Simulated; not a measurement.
**BaTiO3: what the settings do to the optical spectrum**

Settings are changed, step by step, from a base run on BaTiO3.

Method: DFT, PBE, plane-wave PAW, default files, scalar-relativistic, independent-particle optical response without local fields.

## (1) The structure

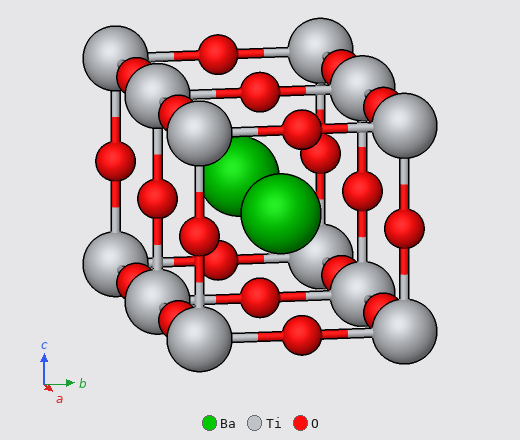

The cell as given, slightly off an axis (barium green, titanium light grey, oxygen red). 2×1×1 cells are drawn. Some periodic images of atoms are drawn too.

Structure file:

```cif
data_structure
_symmetry_space_group_name_H-M 'Pm-3m'
_symmetry_Int_Tables_number 221
_cell_length_a 4.0060
_cell_length_b 4.0060
_cell_length_c 4.0060
_cell_angle_alpha 90.000
_cell_angle_beta 90.000
_cell_angle_gamma 90.000
_cell_volume 64.29
loop_
_atom_site_label
_atom_site_type_symbol
_atom_site_symmetry_multiplicity
_atom_site_Wyckoff_symbol
_atom_site_fract_x
_atom_site_fract_y
_atom_site_fract_z
_atom_site_occupancy
Ba1 Ba 1 b 0.50000 0.50000 0.50000 1
Ti1 Ti 1 a 0.00000 0.00000 0.00000 1
O1 O 3 d 0.00000 0.00000 0.50000 1
```

## (2) Spectrum

The spectrum is a sum over vertical transitions between filled and empty bands at the fixed density, so many empty bands are needed.

input.yaml

```yaml
crystal:
  lattice:
    - [4.006, 0.0, 0.0]
    - [0.0, 4.006, 0.0]
    - [0.0, 0.0, 4.006]
  atoms:
    - { symbol: Ba, position: [0.5, 0.5, 0.5] }
    - { symbol: Ti, position: [0.0, 0.0, 0.0] }
    - { symbol: O, position: [0.0, 0.0, 0.5] }
    - { symbol: O, position: [0.0, 0.5, 0.0] }
    - { symbol: O, position: [0.5, 0.0, 0.0] }
kpoints:
  mp_grid: { grid: [6, 6, 6] }
scf:
  occupations: { method: fixed }
hamiltonian:
  xc: pbe
  pseudopotentials: { kind: paw }
output:
  optics:
    e_range: [0, 14]
    de: 0.05
    sigma: 0.1
    nscf_kmesh: { grid: [6, 6, 6] }
    bands: { spectra_wanted_up_to: 14 }
```

Started as:

```bash
dft run input.yaml --threads 4 --pin off --max-ram 8192MiB --backend cpu --events-out ev --progress --plain --runs-dir out
```

Numbers of over 12 decimals in the logs are rounded to 6 here.

Log:

```text
[...]
Crystal: 5 atoms, lattice volume = 64.288 Å³
Basis set: ecut = 420 eV, 1237 PW (Γ)
Bands: 25, of which v1, the nominal top of the filled ones, is band 20 counted from 1 (19 counted from 0)
[...]
Space group: Pm-3m (ITA 221), of the structure as read, at distance tolerance 4.0e-5 Å
k-points: 20 of 216
[...]
preconditioner: auto → Resta (q_TF=auto, 2.521 Å⁻¹)  ε∞=5.9  [insulator: Δε(μ)=1.791 eV  Ē_g=11.812 eV  n_scr=18 (ndim 8)  ℏωp=26.2 eV  f_vac=0.000  ε∞_Penn≈5.9]
[...]
SCF 1 converged in 9 iterations: F = -10159.562211 eV  dr2 = 1.75e-12
[...]
SCF converged after 9 iterations
Free energy (F): -10159.562211 eV
[...]
Fermi energy:    10.266221 eV
[...]
(head of the table of spectra)
# eps_inf(xx yy zz) = 6.834473 6.834473 6.834473
# eps_inf_bands = all
# eps_inf_summed_bands(xx yy zz) = 6.601124 6.601124 6.601124
# eps_inf_completed(xx yy zz) = 6.834473 6.834473 6.834473
# k_sum = mesh_cells
# eps2_relative_error = 0.0022
# eps_inf_relative_error = 0.0041
# f_sum_n_eff(xx yy zz) = 22.105734 22.105734 22.105734 of n_electrons = 40.000000
# f_sum_n_eff_momentum_only(xx yy zz) = 19.554793 19.554793 19.554793
# n_bands = 44
# n_bands_set_by = photon_energy
# valid_up_to_ev = 17.132160
# evaluated_top_ev = 77.950000
# all_electron_strengths = true
# band_completion = completed
# lanczos_steps = 21
# wanted_up_to_ev = 14.000000
# change_inside_cells = 0.0049 (estimated)
```

The job ended after 9.5 s (4 threads of Intel Xeon Platinum 8488C (Sapphire Rapids), shared host; peak memory 0.83 GiB; 35 s of CPU time).

Read-outs, printed or worked out from the files:

* electronic dielectric constant ε∞, mean over x, y and z (by symmetry where fewer were run): 6.834
* absorption onset, first axis (α over 10⁴ cm⁻¹, or the direct gap if that lies higher): 1.933 eV
* main peak of Im epsilon, first axis: 4.251 eV
* photocurrent from vertical transitions in a film 500 nm thick on a perfect mirror (two passes), AM1.5G, no front reflection, all carriers collected: 15.83 mA/cm²
* least direct gap on the mesh: 1.913 eV
* bands summed: 44
* spectra valid up to: 17.13 eV
* program's estimate of the k-sum error in Im epsilon: 0.22 %
* electrons in the f-sum: 22.11

The Im ε, any direction by photon energy; read off at these points:

| photon energy (eV) | Im ε, any direction |
| --- | --- |
| 1.50 | 0 |
| 2.00 | 0.577 |
| 2.50 | 2.53 |
| 3.00 | 4.12 |
| 3.50 | 6.42 |
| 4.00 | 9.59 |
| 4.25 | 9.84 |
| 4.50 | 5.57 |
| 5.00 | 3.56 |
| 5.50 | 2.77 |
| 6.00 | 2.52 |
| 6.50 | 4.08 |
| 7.00 | 4.64 |
| 7.50 | 3.59 |
| 8.00 | 3.83 |
| 8.50 | 5.07 |
| 8.80 | 5.41 |
| 9.00 | 4.80 |
| 9.50 | 4.10 |
| 10.00 | 4.71 |
| 10.50 | 4.45 |
| 11.00 | 3.58 |
| 11.50 | 2.75 |
| 12.00 | 2.68 |
| 12.50 | 1.35 |
| 13.00 | 1.17 |
| 13.50 | 0.999 |

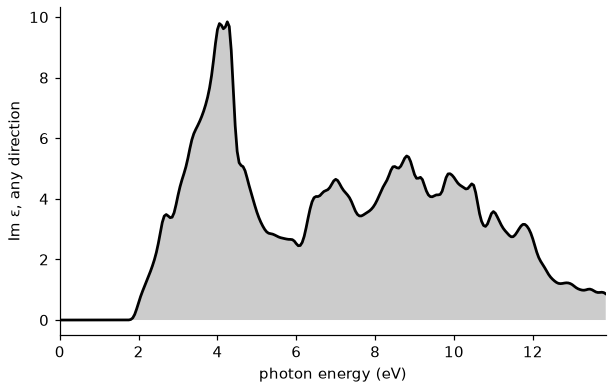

Im ε, any direction against photon energy.

The most distinct maxima of the Im ε, any direction lie at 4.25, 7.00 and 8.80 eV, the highest at 4.25 eV. 

## (3) Scissors of 0.4 eV

The gap is opened by hand; the transitions move up and the static response falls.

input.yaml, as its differences from that of step 2:

```diff
@@ -23,2 +23,3 @@
     sigma: 0.1
+    scissors: 0.4
     nscf_kmesh: { grid: [6, 6, 6] }
```

Log:

```text
[...]
Crystal: 5 atoms, lattice volume = 64.288 Å³
Basis set: ecut = 420 eV, 1237 PW (Γ)
Bands: 25, of which v1, the nominal top of the filled ones, is band 20 counted from 1 (19 counted from 0)
[...]
k-points: 20 of 216
[...]
SCF 1 converged in 9 iterations: F = -10159.562211 eV  dr2 = 1.75e-12
[...]
SCF converged after 9 iterations
Free energy (F): -10159.562211 eV
[...]
Fermi energy:    10.266221 eV
[...]
(head of the table of spectra)
# eps_inf(xx yy zz) = 6.429287 6.429287 6.429287
# eps_inf_bands = all
# eps_inf_summed_bands(xx yy zz) = 6.166451 6.166451 6.166451
# eps_inf_completed(xx yy zz) = 6.429287 6.429287 6.429287
# k_sum = mesh_cells
# eps2_relative_error = 0.0025
# eps_inf_relative_error = 0.0042
# f_sum_n_eff(xx yy zz) = 21.435152 21.435152 21.435152 of n_electrons = 40.000000
# f_sum_n_eff_momentum_only(xx yy zz) = 18.992601 18.992601 18.992601
# n_bands = 43
# n_bands_set_by = photon_energy
# valid_up_to_ev = 17.027177
# evaluated_top_ev = 78.350000
# all_electron_strengths = true
# band_completion = completed
# lanczos_steps = 21
# wanted_up_to_ev = 14.000000
# change_inside_cells = 0.0049 (estimated)
```

The job ended after 9.3 s (4 threads; peak memory 0.83 GiB).

Read-outs, printed or worked out from the files:

| Quantity | Value |
| --- | --- |
| electronic dielectric constant ε∞, mean over x, y and z (by symmetry where fewer were run) | 6.429 |
| absorption onset, first axis (α over 10⁴ cm⁻¹, or the direct gap if that lies higher) | 2.318 eV |
| main peak of Im epsilon, first axis | 4.651 eV |
| photocurrent from vertical transitions in a film 500 nm thick on a perfect mirror (two passes), AM1.5G, no front reflection, all carriers collected | 8.402 mA/cm² |
| least direct gap on the mesh | 2.313 eV |
| bands summed | 43 |
| spectra valid up to | 17.03 eV |
| program's estimate of the k-sum error in Im epsilon | 0.25 % |
| electrons in the f-sum | 21.44 |

The runs together. The Im ε by photon energy; read off at these points:

| photon energy (eV) | base run | scissors of 0.4 eV |
| --- | --- | --- |
| 1.0 | 0 | 0 |
| 2.0 | 0.577 | 0 |
| 3.0 | 4.12 | 3.22 |
| 4.0 | 9.59 | 6.72 |
| 4.2 | 9.67 | 7.66 |
| 4.6 | 5.10 | 9.67 |
| 5.0 | 3.56 | 5.10 |
| 6.0 | 2.52 | 2.72 |
| 7.0 | 4.64 | 4.11 |
| 8.0 | 3.83 | 3.44 |
| 8.8 | 5.41 | 4.94 |
| 9.0 | 4.80 | 5.01 |
| 9.2 | 4.64 | 5.42 |
| 10.0 | 4.71 | 4.13 |
| 11.0 | 3.58 | 3.85 |
| 12.0 | 2.68 | 2.90 |
| 13.0 | 1.17 | 1.24 |

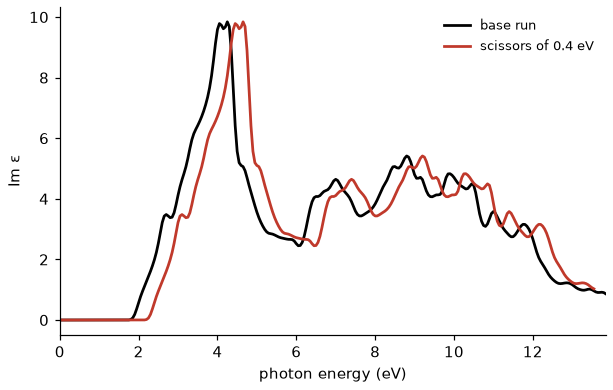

Im ε against photon energy.

ε∞ goes from 6.83 to 6.43, the least direct gap goes from 1.91 to 2.31 eV, the onset goes from 1.93 to 2.32 eV and the main peak goes from 4.25 to 4.65 eV, at about the same cost.

## (4) Scissors of 0.8 eV

input.yaml, as its differences from that of step 3:

```diff
@@ -23,3 +23,3 @@
     sigma: 0.1
-    scissors: 0.4
+    scissors: 0.8
     nscf_kmesh: { grid: [6, 6, 6] }
```

Log:

```text
[...]
Crystal: 5 atoms, lattice volume = 64.288 Å³
Basis set: ecut = 420 eV, 1237 PW (Γ)
Bands: 25, of which v1, the nominal top of the filled ones, is band 20 counted from 1 (19 counted from 0)
[...]
k-points: 20 of 216
[...]
SCF 1 converged in 9 iterations: F = -10159.562211 eV  dr2 = 1.75e-12
[...]
SCF converged after 9 iterations
Free energy (F): -10159.562211 eV
[...]
Fermi energy:    10.266221 eV
[...]
(head of the table of spectra)
# eps_inf(xx yy zz) = 6.089363 6.089363 6.089363
# eps_inf_bands = all
# eps_inf_summed_bands(xx yy zz) = 5.798816 5.798816 5.798816
# eps_inf_completed(xx yy zz) = 6.089363 6.089363 6.089363
# k_sum = mesh_cells
# eps2_relative_error = 0.0027
# eps_inf_relative_error = 0.0042
# f_sum_n_eff(xx yy zz) = 20.799961 20.799961 20.799961 of n_electrons = 40.000000
# f_sum_n_eff_momentum_only(xx yy zz) = 18.455254 18.455254 18.455254
# n_bands = 42
# n_bands_set_by = photon_energy
# valid_up_to_ev = 17.291975
# evaluated_top_ev = 76.550000
# all_electron_strengths = true
# band_completion = completed
# lanczos_steps = 21
# wanted_up_to_ev = 14.000000
# change_inside_cells = 0.0049 (estimated)
```

Wall time 9.2 s (4 threads); peak memory 0.8 GiB; 34 s of CPU time.

Read-outs, printed or worked out from the files:

```
electronic dielectric constant ε∞, mean over x, y and z (by symmetry where fewer were run)                                                          : 6.089
absorption onset, first axis (α over 10⁴ cm⁻¹, or the direct gap if that lies higher)                                                               : 2.713 eV
main peak of Im epsilon, first axis                                                                                                                 : 5.051 eV
photocurrent from vertical transitions in a film 500 nm thick on a perfect mirror (two passes), AM1.5G, no front reflection, all carriers collected : 3.715 mA/cm²
least direct gap on the mesh                                                                                                                        : 2.713 eV
bands summed                                                                                                                                        : 42
spectra valid up to                                                                                                                                 : 17.29 eV
program's estimate of the k-sum error in Im epsilon                                                                                                 : 0.27 %
electrons in the f-sum                                                                                                                              : 20.80
```

The Im ε has structure finer than the step of the table below, so its rows give means over 1 eV, whole bins alone (the curve runs from 0 to 13.8 eV). Peaks (eV: height): base run 4.2: 9.84, 7.0: 4.64, 8.8: 5.41; scissors of 0.8 eV 5.0: 9.84, 7.8: 4.65, 9.6: 5.41.

The runs together. Table of Im ε by photon energy; means over each step:

| photon energy (eV) | base run | scissors of 0.8 eV |
| --- | --- | --- |
| 1 | 0 | 0 |
| 2 | 0.782 | 0 |
| 3 | 4.37 | 1.41 |
| 4 | 8.25 | 5.09 |
| 5 | 3.81 | 7.93 |
| 6 | 2.92 | 3.32 |
| 7 | 4.24 | 3.20 |
| 8 | 4.03 | 4.11 |
| 9 | 4.79 | 4.35 |
| 10 | 4.46 | 4.61 |
| 11 | 3.30 | 4.40 |
| 12 | 2.43 | 3.11 |
| 13 | 1.13 | 2.10 |

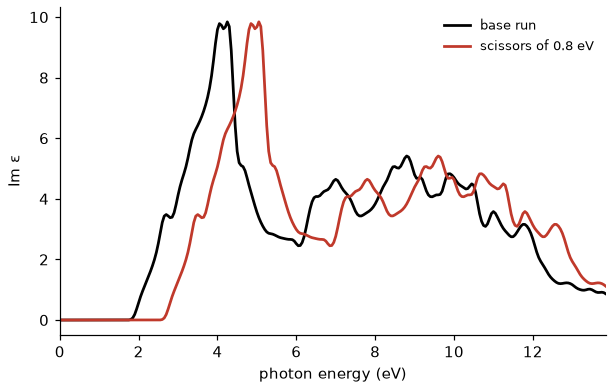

Im ε against photon energy.

ε∞ goes from 6.83 to 6.09, the least direct gap goes from 1.91 to 2.71 eV, the onset goes from 1.93 to 2.71 eV and the main peak goes from 4.25 to 5.05 eV, at about the same cost.

## (5) Scissors of 1.2 eV

input.yaml, as its differences from that of step 4:

```diff
@@ -23,3 +23,3 @@
     sigma: 0.1
-    scissors: 0.8
+    scissors: 1.2
     nscf_kmesh: { grid: [6, 6, 6] }
```

Log:

```text
[...]
Crystal: 5 atoms, lattice volume = 64.288 Å³
Basis set: ecut = 420 eV, 1237 PW (Γ)
Bands: 25, of which v1, the nominal top of the filled ones, is band 20 counted from 1 (19 counted from 0)
[...]
k-points: 20 of 216
[...]
SCF 1 converged in 9 iterations: F = -10159.562211 eV  dr2 = 1.75e-12
[...]
SCF converged after 9 iterations
Free energy (F): -10159.562211 eV
[...]
Fermi energy:    10.266221 eV
[...]
(head of the table of spectra)
# eps_inf(xx yy zz) = 5.797300 5.797300 5.797300
# eps_inf_bands = all
# eps_inf_summed_bands(xx yy zz) = 5.511004 5.511004 5.511004
# eps_inf_completed(xx yy zz) = 5.797300 5.797300 5.797300
# k_sum = mesh_cells
# eps2_relative_error = 0.0027
# eps_inf_relative_error = 0.0042
# f_sum_n_eff(xx yy zz) = 20.799961 20.799961 20.799961 of n_electrons = 40.000000
# f_sum_n_eff_momentum_only(xx yy zz) = 18.455254 18.455254 18.455254
# n_bands = 42
# n_bands_set_by = photon_energy
# valid_up_to_ev = 17.691975
# evaluated_top_ev = 76.950000
# all_electron_strengths = true
# band_completion = completed
# lanczos_steps = 17
# wanted_up_to_ev = 14.000000
# change_inside_cells = 0.0043 (estimated)
```

The job ended after 8.8 s (4 threads; peak memory 0.81 GiB; 32 s of CPU time).

Read-outs, printed or worked out from the files:

| Property | Result |
| --- | --- |
| electronic dielectric constant ε∞, mean over x, y and z (by symmetry where fewer were run) | 5.797 |
| absorption onset, first axis (α over 10⁴ cm⁻¹, or the direct gap if that lies higher) | 3.113 eV |
| main peak of Im epsilon, first axis | 5.451 eV |
| photocurrent from vertical transitions in a film 500 nm thick on a perfect mirror (two passes), AM1.5G, no front reflection, all carriers collected | 1.279 mA/cm² |
| least direct gap on the mesh | 3.113 eV |
| spectra valid up to | 17.69 eV |

The runs together. Table of Im ε by photon energy; read off at these points:

| photon energy (eV) | base run | scissors of 1.2 eV |
| --- | --- | --- |
| 1.50 | 0 | 0 |
| 2.00 | 0.577 | 0 |
| 2.50 | 2.53 | 0 |
| 3.00 | 4.12 | 0.0170 |
| 3.50 | 6.42 | 1.61 |
| 4.00 | 9.59 | 3.38 |
| 4.25 | 9.84 | 4.40 |
| 4.50 | 5.57 | 5.66 |
| 5.00 | 3.56 | 7.66 |
| 5.50 | 2.77 | 9.69 |
| 6.00 | 2.52 | 4.45 |
| 6.50 | 4.08 | 2.86 |
| 7.00 | 4.64 | 2.66 |
| 7.50 | 3.59 | 3.37 |
| 8.00 | 3.83 | 4.30 |
| 8.50 | 5.07 | 4.13 |
| 8.80 | 5.41 | 3.44 |
| 9.00 | 4.80 | 3.55 |
| 9.50 | 4.10 | 4.62 |
| 10.00 | 4.71 | 5.41 |
| 10.50 | 4.45 | 4.26 |
| 11.00 | 3.58 | 4.70 |
| 11.50 | 2.75 | 4.33 |
| 12.00 | 2.68 | 3.09 |
| 12.50 | 1.35 | 2.94 |
| 13.00 | 1.17 | 3.16 |
| 13.50 | 0.999 | 1.73 |

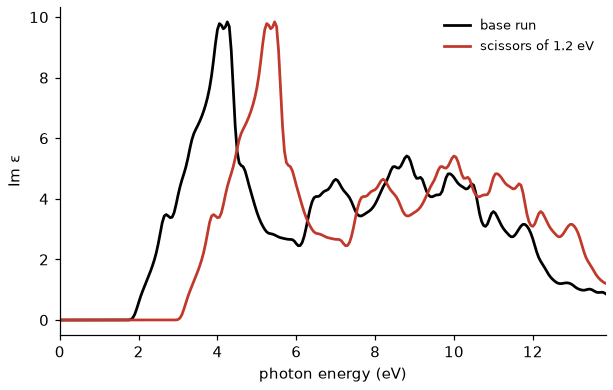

Im ε, plotted against photon energy.

ε∞ goes from 6.83 to 5.80, the least direct gap goes from 1.91 to 3.11 eV, the onset goes from 1.93 to 3.11 eV and the main peak goes from 4.25 to 5.45 eV, at about the same cost.

## (6) Scissors of 1.6 eV

input.yaml, as its differences from that of step 5:

```diff
@@ -23,3 +23,3 @@
     sigma: 0.1
-    scissors: 1.2
+    scissors: 1.6
     nscf_kmesh: { grid: [6, 6, 6] }
```

Log:

```text
[...]
Crystal: 5 atoms, lattice volume = 64.288 Å³
Basis set: ecut = 420 eV, 1237 PW (Γ)
Bands: 25, of which v1, the nominal top of the filled ones, is band 20 counted from 1 (19 counted from 0)
[...]
k-points: 20 of 216
[...]
SCF 1 converged in 9 iterations: F = -10159.562211 eV  dr2 = 1.75e-12
[...]
SCF converged after 9 iterations
Free energy (F): -10159.562211 eV
[...]
Fermi energy:    10.266221 eV
[...]
(head of the table of spectra)
# eps_inf(xx yy zz) = 5.541959 5.541959 5.541959
# eps_inf_bands = all
# eps_inf_summed_bands(xx yy zz) = 5.234547 5.234547 5.234547
# eps_inf_completed(xx yy zz) = 5.541959 5.541959 5.541959
# k_sum = mesh_cells
# eps2_relative_error = 0.0028
# eps_inf_relative_error = 0.0042
# f_sum_n_eff(xx yy zz) = 20.235478 20.235478 20.235478 of n_electrons = 40.000000
# f_sum_n_eff_momentum_only(xx yy zz) = 17.981364 17.981364 17.981364
# n_bands = 41
# n_bands_set_by = photon_energy
# valid_up_to_ev = 17.465501
# evaluated_top_ev = 77.300000
# all_electron_strengths = true
# band_completion = completed
# lanczos_steps = 14
# wanted_up_to_ev = 14.000000
# change_inside_cells = 0.0029 (estimated)
```

Wall time 8.3 s (4 threads); peak memory 0.8 GiB; 30 s of CPU time.

Read-outs, printed or worked out from the files:

* electronic dielectric constant ε∞, mean over x, y and z (by symmetry where fewer were run): 5.542
* absorption onset, first axis (α over 10⁴ cm⁻¹, or the direct gap if that lies higher): 3.513 eV
* main peak of Im epsilon, first axis: 5.851 eV
* photocurrent from vertical transitions in a film 500 nm thick on a perfect mirror (two passes), AM1.5G, no front reflection, all carriers collected: 0.4035 mA/cm²
* least direct gap on the mesh: 3.513 eV
* bands summed: 41
* spectra valid up to: 17.47 eV
* program's estimate of the k-sum error in Im epsilon: 0.28 %
* electrons in the f-sum: 20.24

The runs together. Table of Im ε by photon energy; read off at these points:

| photon energy (eV) | base run | scissors of 1.6 eV |
| --- | --- | --- |
| 1.50 | 0 | 0 |
| 2.00 | 0.577 | 0 |
| 2.50 | 2.53 | 0 |
| 3.00 | 4.12 | 0 |
| 3.50 | 6.42 | 0.183 |
| 4.00 | 9.59 | 1.99 |
| 4.25 | 9.84 | 3.43 |
| 4.50 | 5.57 | 3.54 |
| 5.00 | 3.56 | 6.15 |
| 5.50 | 2.77 | 8.57 |
| 5.85 | 2.66 | 9.85 |
| 6.00 | 2.52 | 7.65 |
| 6.50 | 4.08 | 4.00 |
| 7.00 | 4.64 | 2.84 |
| 7.50 | 3.59 | 2.65 |
| 8.00 | 3.83 | 3.90 |
| 8.50 | 5.07 | 4.49 |
| 8.80 | 5.41 | 4.28 |
| 9.00 | 4.80 | 3.91 |
| 9.50 | 4.10 | 3.65 |
| 10.00 | 4.71 | 4.95 |
| 10.40 | 4.42 | 5.41 |
| 10.50 | 4.45 | 5.23 |
| 11.00 | 3.58 | 4.07 |
| 11.50 | 2.75 | 4.83 |
| 12.00 | 2.68 | 4.42 |
| 12.50 | 1.35 | 3.34 |
| 13.00 | 1.17 | 2.80 |
| 13.50 | 0.999 | 3.00 |

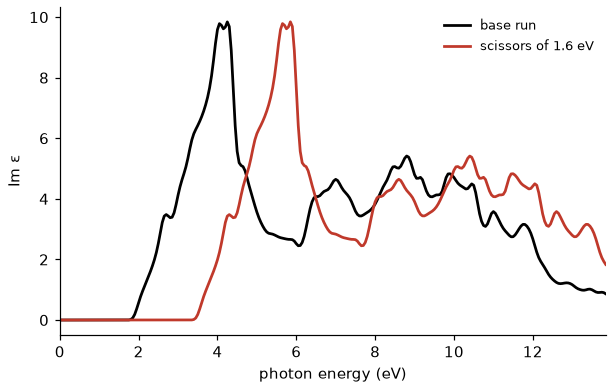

Im ε against photon energy.

ε∞ goes from 6.83 to 5.54, the least direct gap goes from 1.91 to 3.51 eV, the onset goes from 1.93 to 3.51 eV and the main peak goes from 4.25 to 5.85 eV, at about the same cost.

(Part 1 of 2 ends here.)

[Logs are printed without paths, hosts, clocks, repeated set-up lines and the standing remarks that a program may print on its own settings, such as how far it seeks lower states.]

[Hosts, paths, dates, database ids (printed as entryN), source tags and the programs' standing remarks are cut or masked in the printed files.]
